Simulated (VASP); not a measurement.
# Electron bands of WSi₂, by element

WSi₂ in the tetragonal space group I4/mmm; a = 3.191 Å and c = 7.789 Å. Computed with PBE in VASP (10 × 10 × 10 k-points). The size of the dots shows how much of each state lies on each element, as shares of the weight projected on atoms.

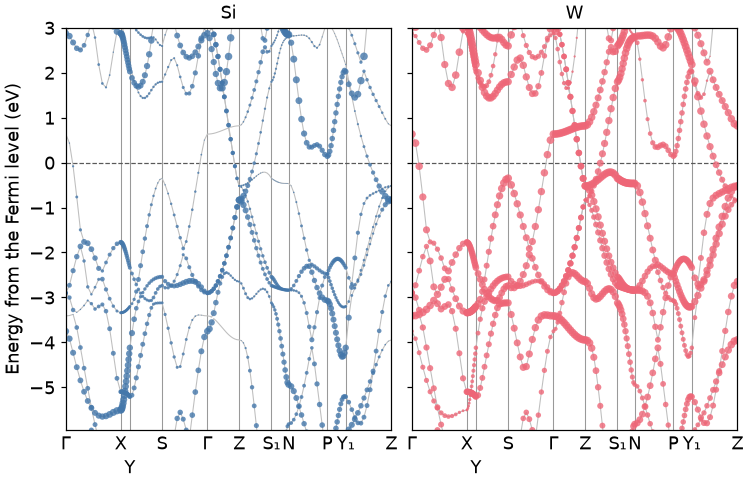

Within 0.3 eV of the Fermi level the states on these lines have 78 % of their weight on W and 22 % on Si. The run leaves out spin–orbit coupling, which for W splits and shifts bands noticeably.

Cost of the run (VASP, SCF and bands, PBE+D3(BJ), Si2W, 3 atoms, k-mesh 10×10×10, cutoff 400 eV): 54 s of wall time on 2 MPI ranks of Intel Xeon Platinum 8488C (Sapphire Rapids), shared host.
